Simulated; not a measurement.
# Preparing CsCaBr3 (Pm-3m) as a host crystal

Aim: the runs on the perfect crystal CsCaBr3 (Pm-3m) that a defect calculation needs first.

Method: plane-wave PAW DFT, PBEsol; single point of the host's primitive cell on a dense mesh; PAW set soft_1, in the first sound run; inputs show where later runs differ.

### Step 1. The starting structure

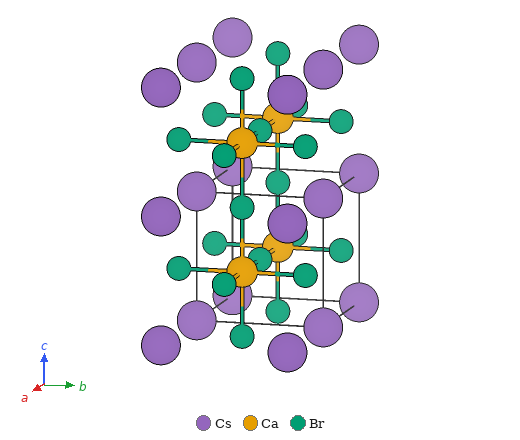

The cell as given, slightly off an axis (caesium purple, calcium orange, bromine teal). 2×1×2 cells are drawn. Some periodic images of atoms are drawn too.

### Step 2. Primitive cell on a dense mesh

A dense mesh gives the host's converged energy, against which the supercell's sampling is tested.

The input, dense/input.yaml:

```yaml
crystal:
  lattice:
    - [5.6376010533, 0.0, 0.0]
    - [0.0, 5.6376010533, 0.0]
    - [0.0, 0.0, 5.6376010533]
  atoms:
    - { symbol: Cs, position: [0.0, 0.0, 0.0] }
    - { symbol: Ca, position: [0.5, 0.5, 0.5] }
    - { symbol: Br, position: [0.5, 0.0, 0.5] }
    - { symbol: Br, position: [0.0, 0.5, 0.5] }
    - { symbol: Br, position: [0.5, 0.5, 0.0] }
basis:
  ecutwfc: 420
  xc_grid: 2
hamiltonian:
  xc: pbesol
  pseudopotentials: { kind: paw, paw: { folder: soft_1 }, xc_functional: pbe }
kpoints:
  mp_grid: { grid: [5, 5, 5] }
scf:
  occupations: { method: fermi_dirac, width: 0.01 }
  max_iter: 80
```

On the command line:

```
$ dft run input.yaml --threads 4 --pin off --max-ram 15073MiB --backend cpu --events-out ev --progress --plain --runs-dir out
```

Numbers of over 12 decimals in the logs are rounded to 6 here.

The log of the run:

```text
Engine: dft, aarch64-unknown-linux-gnu
Pseudopotentials: kind: paw
Pseudopotential: Cs, paw, valence charge 9, recommended cutoff 420 eV (normal), soft_1/Cs.paw
Pseudopotential: Ca, paw, valence charge 10, recommended cutoff 420 eV (normal), soft_1/Ca.paw
Pseudopotential: Br, paw, valence charge 7, recommended cutoff 420 eV (normal), soft_1/Br.paw
Functional definition: PBEsol
  exchange = pbesol_x
  correlation = pbesol_c
Crystal: 5 atoms, lattice volume = 179.177 Å³
Basis set: ecut = 420 eV, 3431 PW (Γ), exchange–correlation on 80×80×80 points (8 copies of the dense FFT grid, shifted against one another)
Bands: 25, of which v1, the nominal top of the filled ones, is band 20 counted from 1 (19 counted from 0)
Symmetry: 48 space group operations
Space group: Pm-3m (ITA 221), of the structure as read, at distance tolerance 5.6e-5 Å
k-points: 10 of 125
Non-local potential: Cs, projectors of the file, l = 0: 3, l = 1: 2, l = 2: 2, l = 3: 2
Non-local potential: Ca, projectors of the file, l = 0: 3, l = 1: 2, l = 2: 2
Non-local potential: Br, projectors of the file, l = 0: 2, l = 1: 2, l = 2: 2
PAW form: soft (Blöchl's): semilocal exchange-correlation on the pseudo side does not see the compensation charge
PAW frozen core: Cs, regenerated for the run's functional, and the local potential with it (the file was generated under x = pbe(κ = 0.804, μ = 0.219515), c = pbe(β = 0.066725))
PAW frozen core: Ca, regenerated for the run's functional, and the local potential with it (the file was generated under x = pbe(κ = 0.804, μ = 0.219515), c = pbe(β = 0.066725))
PAW frozen core: Br, regenerated for the run's functional, and the local potential with it (the file was generated under x = pbe(κ = 0.804, μ = 0.219515), c = pbe(β = 0.066725))
PAW one-centre angular grid: Cs, 194 points (default); XC on 64 Gauss nodes
PAW one-centre angular grid: Ca, 110 points (default); XC on 64 Gauss nodes
PAW one-centre angular grid: Br, 110 points (default); XC on 64 Gauss nodes
Initial density: superposition of atomic densities (chi_scale 0.1, normalization cell, long waves kept (reshape's long-wave potential 0.00 eV rms))
Initial wavefunctions: pseudopotential atomic-orbital guess
Functional: x = pbesol(κ = 0.804, μ = 0.123457), c = pbesol(β = 0.046)
SCF iter   1: F=—  HF=-15601.051100 eV  |F-HF|=—  |Δ(HF+E_count)|=         —  Δρ=3.76e-2  dr2=5.08e0  ethr=3.10e-3  ⟨swp⟩=9.5  Hψ=1547  notcnv=0
preconditioner: auto → Resta (q_TF=auto, 2.125 Å⁻¹)  ε∞=4.1  [insulator: Δε(μ)=2.363 eV  Ē_g=8.577 eV  σ=0.010 eV  W_gap=1.00  n_scr=26 (ndim 8)  ℏωp=15.2 eV  f_vac=0.001  D(μ)=0.00/eV (n_scr^D=0)  ε∞_Penn≈4.1]
SCF iter   2: F=—  HF=-15599.306239 eV  |F-HF|=—  |Δ(HF+E_count)|=    1.74e0  Δρ=1.26e-2  dr2=6.49e-1  ethr=3.10e-3  ⟨swp⟩=3.7  Hψ=621  notcnv=0  defer=10
SCF iter   3: F=—  HF=-15599.059429 eV  |F-HF|=—  |Δ(HF+E_count)|=   2.47e-1  Δρ=4.75e-3  dr2=7.85e-2  ethr=1.62e-3  ⟨swp⟩=3.3  Hψ=477  notcnv=0  defer=10
SCF iter   4: F=—  HF=-15599.041068 eV  |F-HF|=—  |Δ(HF+E_count)|=   1.84e-2  Δρ=1.12e-3  dr2=2.98e-3  ethr=1.96e-4  ⟨swp⟩=3.3  Hψ=572  notcnv=0  defer=10
SCF iter   5: F=—  HF=-15599.042335 eV  |F-HF|=—  |Δ(HF+E_count)|=   1.27e-3  Δρ=2.21e-4  dr2=1.18e-4  ethr=7.45e-6  ⟨swp⟩=3.5  Hψ=534  notcnv=0
automatic band count: iteration 5 solves 24 bands in place of 25: the levels show a gap, and the empty bands left out lie too high to hold charge; the band table lists the bands solved (type scf.n_extra_bands for more)
SCF iter   6: F=—  HF=-15599.042569 eV  |F-HF|=—  |Δ(HF+E_count)|=   2.34e-4  Δρ=4.11e-5  dr2=3.66e-6  ethr=2.94e-7  ⟨swp⟩=2.4  Hψ=406  notcnv=0
SCF iter   7: F=—  HF=-15599.042576 eV  |F-HF|=—  |Δ(HF+E_count)|=   6.74e-6  Δρ=1.10e-5  dr2=4.58e-7  ethr=9.15e-9  ⟨swp⟩=2.1  Hψ=386  notcnv=0
SCF iter   8: F=-15599.042577 eV  HF=-15599.042577 eV  |F-HF|=3.84e-8  |Δ(HF+E_count)|=   1.23e-6  Δρ=2.67e-6  dr2=2.72e-8  ethr=4.48e-10  ⟨swp⟩=2.1  Hψ=481  notcnv=0
SCF 1 converged in 8 iterations: F = -15599.042577 eV  dr2 = 2.72e-8
  greatest PAW one-centre occupation: 0.995 electrons in one spin orbital (limit 2), on the Ca atom at site 1 (counted from 0), in its partial waves of l = 0
SCF converged after 8 iterations
Free energy (F): -15599.042577 eV
Harris-Foulkes:  -15599.042577 eV  (|F-HF|=3.84e-8)
Internal energy: -15599.042577 eV  (E = F + TS)
E sigma→0 (E₀):  -15599.042577 eV
Fermi energy:    4.654502 eV
--- Per-component energies (eV) ---
  E_band       = -272.694620
  E_kinetic    = 795.495074
  E_local      = -1827.604323  (includes V_loc(G=0)·N_el)
  E_nonlocal   = 270.504802
  E_hartree    = 605.482809
  E_xc         = -891.591177
  E_vxc        = -625.366517  (∫ρ·V_xc dr)
  E_paw        = -12627.615744  (= ΣΔE_a)
  E_vpaw       = -96.686784  (= ΣTr[D̂ρ^β])
  E_aug_tail   = -0.000011  (compensation charges beyond the density's cutoff)
  E_ewald      = -1924.253779
  E_core_change = 0.539771  (= ΣΔE_core)
  E_smearing   = -0.000000  (= −TS)
  E_closure    = 0.000000  (closes the sum)
  Σ components = -15599.042577   (vs F -15599.042577, Δ=0.00e0)
```

It took 3.8 s on 4 threads of Arm Neoverse V2, shared host; peak memory 0.45 GiB.

Reading the cycles: dr2 is the Hartree energy of the density residual (eV), the measure of convergence; HF is the Harris–Foulkes estimate of the energy, which meets the free energy F at convergence.

### Step 3. Self-consistent run

This step: plane-wave PAW DFT, PBEsol; single point of the defect-free supercell, a test of its k-points; PAW set soft_1.

System of this step: CsCaBr3 (Pm-3m). The structure is cubic, space group Pm-3m (No. 221). Conventional cell: a = 5.638 Å, b = 5.638 Å, c = 5.638 Å, α = 90.00°, β = 90.00°, γ = 90.00°. Nearest to Cs lie 12 Br at 3.99 Å. Ca has 6 Br at 2.82 Å nearest. Nearest to Br lie 2 Ca at 2.82 Å and 4 Cs at 3.99 Å. Nearest to Br lie 2 Ca at 2.82 Å and 4 Cs at 3.99 Å. Farther neighbours and most contacts between anions are not listed.

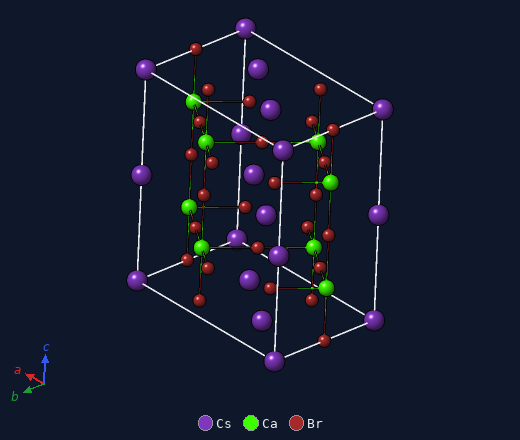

The cell of this step (caesium purple, calcium green, bromine red). Some periodic images of atoms are drawn too.

The input, pristine.sampling/input.yaml:

```yaml
crystal:
  lattice:
    - [11.2752021066, 5.6376010533, 0.0]
    - [-5.6376010533, 5.6376010533, 0.0]
    - [0.0, 0.0, 11.2752021066]
  atoms:
    - { symbol: Cs, position: [0.0, 0.0, 0.0] }
    - { symbol: Cs, position: [0.3333333333, 0.6666666667, 0.0] }
    - { symbol: Cs, position: [0.6666666667, 0.3333333333, 0.0] }
    - { symbol: Ca, position: [0.0, 0.5, 0.25] }
    - { symbol: Ca, position: [0.3333333333, 0.1666666667, 0.25] }
    - { symbol: Ca, position: [0.6666666667, 0.8333333333, 0.25] }
    - { symbol: Br, position: [0.1666666667, 0.8333333333, 0.25] }
    - { symbol: Br, position: [0.5, 0.5, 0.25] }
    - { symbol: Br, position: [0.8333333333, 0.1666666667, 0.25] }
    - { symbol: Br, position: [0.1666666667, 0.3333333333, 0.25] }
    - { symbol: Br, position: [0.5, 0.0, 0.25] }
    - { symbol: Br, position: [0.8333333333, 0.6666666667, 0.25] }
    - { symbol: Br, position: [0.0, 0.5, 0.0] }
    - { symbol: Br, position: [0.3333333333, 0.1666666667, 0.0] }
    - { symbol: Br, position: [0.6666666667, 0.8333333333, 0.0] }
    - { symbol: Cs, position: [0.0, 0.0, 0.5] }
    - { symbol: Cs, position: [0.3333333333, 0.6666666667, 0.5] }
    - { symbol: Cs, position: [0.6666666667, 0.3333333333, 0.5] }
    - { symbol: Ca, position: [0.0, 0.5, 0.75] }
    - { symbol: Ca, position: [0.3333333333, 0.1666666667, 0.75] }
    - { symbol: Ca, position: [0.6666666667, 0.8333333333, 0.75] }
    - { symbol: Br, position: [0.1666666667, 0.8333333333, 0.75] }
    - { symbol: Br, position: [0.5, 0.5, 0.75] }
    - { symbol: Br, position: [0.8333333333, 0.1666666667, 0.75] }
    - { symbol: Br, position: [0.1666666667, 0.3333333333, 0.75] }
    - { symbol: Br, position: [0.5, 0.0, 0.75] }
    - { symbol: Br, position: [0.8333333333, 0.6666666667, 0.75] }
    - { symbol: Br, position: [0.0, 0.5, 0.5] }
    - { symbol: Br, position: [0.3333333333, 0.1666666667, 0.5] }
    - { symbol: Br, position: [0.6666666667, 0.8333333333, 0.5] }
basis:
  ecutwfc: 420
  xc_grid: 2
hamiltonian:
  xc: pbesol
  pseudopotentials: { kind: paw, paw: { folder: soft_1 }, xc_functional: pbe }
kpoints:
  mp_grid: { grid: [1, 1, 1], shift: [0.25, 0.25, 0.25] }
scf:
  occupations: { method: fermi_dirac, width: 0.01 }
  max_iter: 80
```

The log of the run:

```text
[...]
Crystal: 30 atoms, lattice volume = 1075.064 Å³
Basis set: ecut = 420 eV, 20931 PW (Γ), exchange–correlation on 180×108×160 points (8 copies of the dense FFT grid, shifted against one another)
Bands: 150, of which v1, the nominal top of the filled ones, is band 120 counted from 1 (119 counted from 0)
Symmetry: 12 space group operations
k-points: 1
[...]
SCF iter   1: F=—  HF=-93606.446936 eV  |F-HF|=—  |Δ(HF+E_count)|=         —  Δρ=3.85e-2  dr2=3.23e1  ethr=3.10e-3  ⟨swp⟩=10.0  Hψ=802  notcnv=0  defer=3
[...]
SCF iter   8: F=-93594.299758 eV  HF=-93594.299757 eV  |F-HF|=3.59e-7  |Δ(HF+E_count)|=   9.00e-6  Δρ=3.28e-6  dr2=2.22e-7  ethr=4.17e-10  ⟨swp⟩=3.0  Hψ=289  notcnv=0
SCF 1 converged in 8 iterations: F = -93594.299758 eV  dr2 = 2.22e-7
[...]
SCF converged after 8 iterations
Free energy (F): -93594.299758 eV
[...]
Internal energy: -93594.299758 eV  (E = F + TS)
E sigma→0 (E₀):  -93594.299758 eV
Fermi energy:    4.860715 eV
[...]
```

Elapsed: 3 s, on 4 threads; peak memory 1.3 GiB; 11 s of CPU time.

Numbers from this step:

* energy over dense mesh: -0.001476 eV/atom

### Step 4. Defect free supercell relaxed from its symmetric sites

This cell, the one that will hold the defects, is built from the relaxed host. Symmetry fixes every atom, so this run gives the energy of the symmetric cell at the supercell's k-points, the reference for the test of stability.

This step: plane-wave PAW DFT, PBEsol; relaxation of the defect-free supercell from its symmetric sites; PAW set soft_1.

pristine.symmetric/input.yaml, as its differences from pristine.sampling/input.yaml of step 3:

```diff
@@ -47 +47,12 @@
   max_iter: 80
+output:
+  forces: true
+relax:
+  f_tol: 0.01
+  max_steps: 60
+  escape_saddle: false
+checkpoint:
+  write: "../pristine.symmetric.run"
+  compress: false
+  write_wavefunctions: false
+  write_every: 100000
```

The log of the run:

```text
[... repeated set-up lines and file paths are left out, and long positions are rounded to six places ...]
[...]
Crystal: 30 atoms, lattice volume = 1075.064 Å³
Basis set: ecut = 420 eV, 20931 PW (Γ), exchange–correlation on 180×108×160 points (8 copies of the dense FFT grid, shifted against one another)
Bands: 150, of which v1, the nominal top of the filled ones, is band 120 counted from 1 (119 counted from 0)
Symmetry: 12 space group operations
k-points: 1
[...]
SCF iter   1: F=—  HF=-93606.446935 eV  |F-HF|=—  |Δ(HF+E_count)|=         —  Δρ=3.85e-2  dr2=3.23e1  ethr=3.10e-3  ⟨swp⟩=10.0  Hψ=802  notcnv=0  defer=3
[...]
SCF iter   9: F=-93594.299758 eV  HF=-93594.299758 eV  |F-HF|=9.53e-9  |Δ(HF+E_count)|=   4.34e-7  Δρ=8.13e-7  dr2=1.34e-8  ethr=4.17e-11  ⟨swp⟩=4.0  Hψ=459  notcnv=0
SCF 1 converged in 9 iterations: F = -93594.299758 eV  dr2 = 1.34e-8
[...]
relax step   1: F+E_penalty+E_count = -93594.29975770 eV  Δ(F+E_penalty+E_count) = +0.000e0 eV  max|allowed force component| = 2.142e-25 eV/Å  Δτ_max = 0.0000 Å  (9 SCF iters, accepted)
SCF converged after 9 iterations
Free energy (F): -93594.299758 eV
[...]
Internal energy: -93594.299758 eV  (E = F + TS)
E sigma→0 (E₀):  -93594.299758 eV
Fermi energy:    4.860754 eV
[...]
--- Relaxed structure (1 steps of the walk, 1 accepted, 0 SCFs on fresh bases) ---
  F+E_penalty+E_count = -93594.29975770 eV   max|allowed force component| = 2.142e-25 eV/Å
  atoms:
    - { symbol: Cs, position: [0.0, 0.0, 0.0] }
    - { symbol: Cs, position: [0.333333, 0.666667, 0.0] }
    - { symbol: Cs, position: [0.666667, 0.333333, 0.0] }
    - { symbol: Ca, position: [0.0, 0.5, 0.25] }
    - { symbol: Ca, position: [0.333333, 0.166667, 0.25] }
    - { symbol: Ca, position: [0.666667, 0.833333, 0.25] }
    - { symbol: Br, position: [0.166667, 0.833333, 0.25] }
    - { symbol: Br, position: [0.5, 0.5, 0.25] }
    - { symbol: Br, position: [0.833333, 0.166667, 0.25] }
    - { symbol: Br, position: [0.166667, 0.333333, 0.25] }
    - { symbol: Br, position: [0.5, 0.0, 0.25] }
    - { symbol: Br, position: [0.833333, 0.666667, 0.25] }
    - { symbol: Br, position: [0.0, 0.5, 0.0] }
    - { symbol: Br, position: [0.333333, 0.166667, 0.0] }
    - { symbol: Br, position: [0.666667, 0.833333, 0.0] }
    - { symbol: Cs, position: [0.0, 0.0, 0.5] }
    - { symbol: Cs, position: [0.333333, 0.666667, 0.5] }
    - { symbol: Cs, position: [0.666667, 0.333333, 0.5] }
    - { symbol: Ca, position: [0.0, 0.5, 0.750000] }
    - { symbol: Ca, position: [0.333333, 0.166667, 0.750000] }
    - { symbol: Ca, position: [0.666667, 0.833333, 0.750000] }
    - { symbol: Br, position: [0.166667, 0.833333, 0.750000] }
    - { symbol: Br, position: [0.5, 0.5, 0.750000] }
    - { symbol: Br, position: [0.833333, 0.166667, 0.750000] }
    - { symbol: Br, position: [0.166667, 0.333333, 0.750000] }
    - { symbol: Br, position: [0.5, 0.0, 0.750000] }
    - { symbol: Br, position: [0.833333, 0.666667, 0.750000] }
    - { symbol: Br, position: [0.0, 0.5, 0.5] }
    - { symbol: Br, position: [0.333333, 0.166667, 0.5] }
    - { symbol: Br, position: [0.666667, 0.833333, 0.5] }
```

Elapsed: 3.6 s, on 4 threads; peak memory 1.3 GiB; 13 s of CPU time.

The forces vanish from the start, and no atom moves.

(Continued in part 2 of 2.)

[Logs are printed without paths, hosts, clocks, repeated set-up lines and the standing remarks that a program may print on its own settings, such as how far it seeks lower states.]

[Hosts, paths, dates, database ids (printed as entryN), source tags and the programs' standing remarks are cut or masked in the printed files.]

[Runs of the host that timed out are not shown.]

[For some hosts the program warned that the k-mesh of the response run may be too coarse for force constants and the static dielectric constant; such warnings are not always shown.]
